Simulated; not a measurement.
# How the lattice of CaO takes up heat

Lime (CaO) in the cubic space group Fm3̄m, a = 4.708 Å. The phonons behind the curve were computed with LDA by finite displacements in a 4 × 4 × 4 supercell (a plane-wave cutoff of 420 eV and 8 × 8 × 8 k-points for the unit cell), at the computed lattice constants.

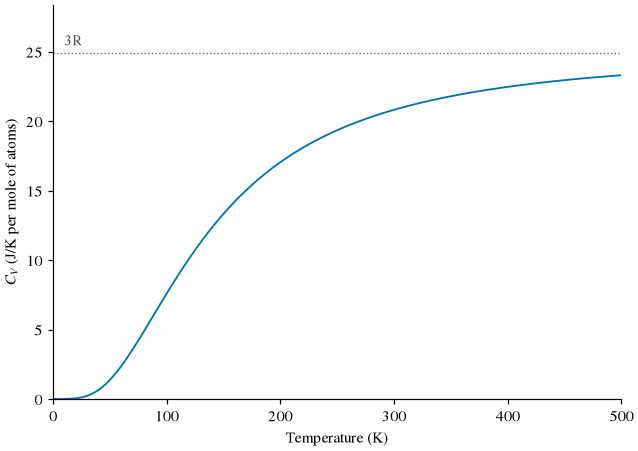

At 300 K the heat capacity is 20.8 J/K per mole of atoms, 83 % of the classical 3R = 24.9. It passes half of the classical value at 141 K. The highest phonon frequency is 569 cm⁻¹, which corresponds to 819 K: far below that temperature the stiffest modes are hardly excited. The calculation is harmonic and at constant volume, so a measured heat capacity at constant pressure lies somewhat higher at high temperature.

Measured cost: 2.5 min on 1 × NVIDIA GB200 with 18 threads of Arm Neoverse V2, shared host (finite-displacement phonons and thermal conductivity, LDA, CaO, 2 atoms in the unit cell, k-mesh 8×8×8, cutoff 420 eV, supercell 4×4×4, third-order supercell 4×4×4, dense mesh 23×23×23).
